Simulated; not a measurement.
# How the magnetic order of CoPd melts

CoPd (space group R3̄m, No. 166), a = 2.692 Å and c = 12.882 Å. Classical Heisenberg spins (512 of them), simulated by Monte Carlo with exchange couplings computed with PBEsol.

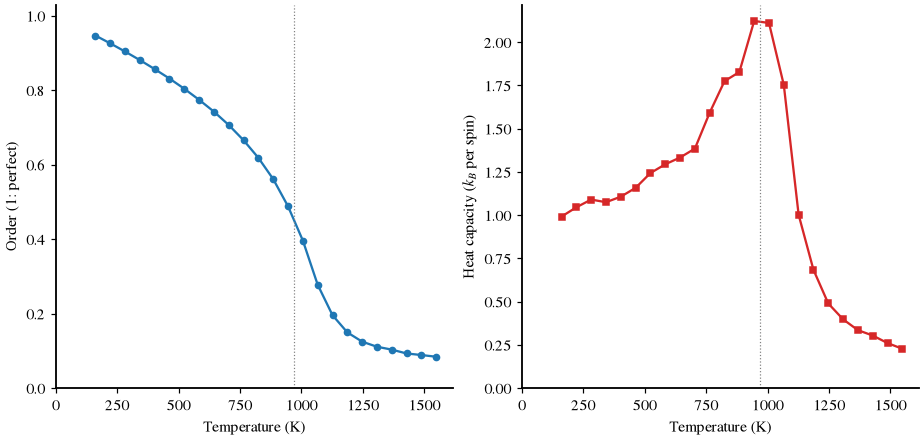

The heat capacity peaks near 969 K, where the ferromagnetic order breaks down; the grid of temperatures makes this uncertain by some 60 K. Mean-field theory with the same couplings puts the transition at 1328 K, about 40 % higher, because it leaves out the fluctuations of neighbouring spins. Couplings and temperature belong to the order that was computed; the real material may order differently. Above the peak a little order remains because the simulated piece of crystal is finite, and the scatter of the points is statistical. Towards low temperature the heat capacity tends to one k_B per spin, not to zero: the spins are classical vectors.

The run says nothing on whether this crystal structure is the stable one.

Run time: 38 min on 4 threads of Arm Neoverse V2, shared host (SCF, exchange couplings and bands, from a saved state, PBEsol, spin-polarised, CoPd, 2 atoms, k-mesh 18×18×18, cutoff 420 eV). The earlier runs whose files it reads are not counted.
